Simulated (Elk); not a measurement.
# BeS: ε₂ on two meshes of k-points

BeS (space group F4̄3m, No. 216); a = 4.850 Å. Two runs with PBE in Elk differ in the mesh of k-points alone. The plot shows ε₂, with Lorentzian lines of 0.30 eV full width.

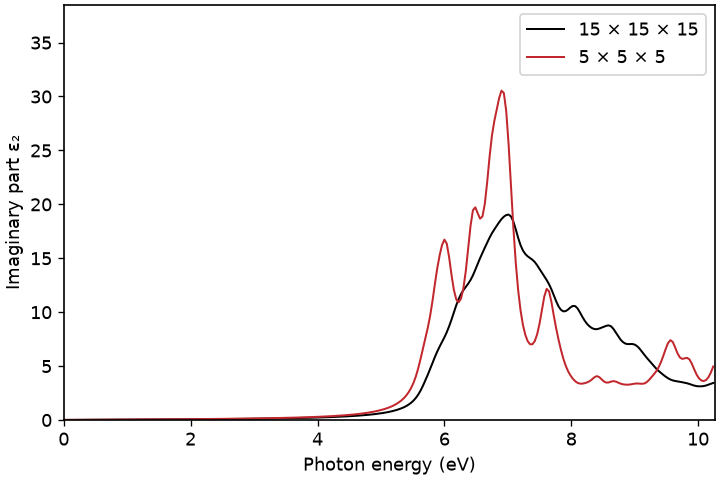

The two curves differ by up to 39 % of the tallest peak. The coarse mesh has peaks at 6.0, 6.9 and 9.6 eV where the fine one gives less than two thirds of the height. With few points each transition shows as a line of its own, so such peaks belong largely to the sampling, not to the crystal. The dielectric constant ε∞ changes as well, from 5.91 to 5.54.

Values given without a source come from calculations.

Wall times in the study that this comes from, which may hold more runs than are used here (Elk, PBE, LAPW, BeS, 2 atoms), all on 4 threads of Arm Neoverse V2, shared host:

| run | k-mesh | wall time |
| --- | --- | --- |
| SCF | 5×5×5 | 3.3 s |
| independent-particle spectrum | 5×5×5 | 0.19 s |
| SCF | 15×15×15 | 15 s |
| independent-particle spectrum | 15×15×15 | 2 s |

Each time is that of one step. Some steps read the files of earlier runs, which need not all be listed here.
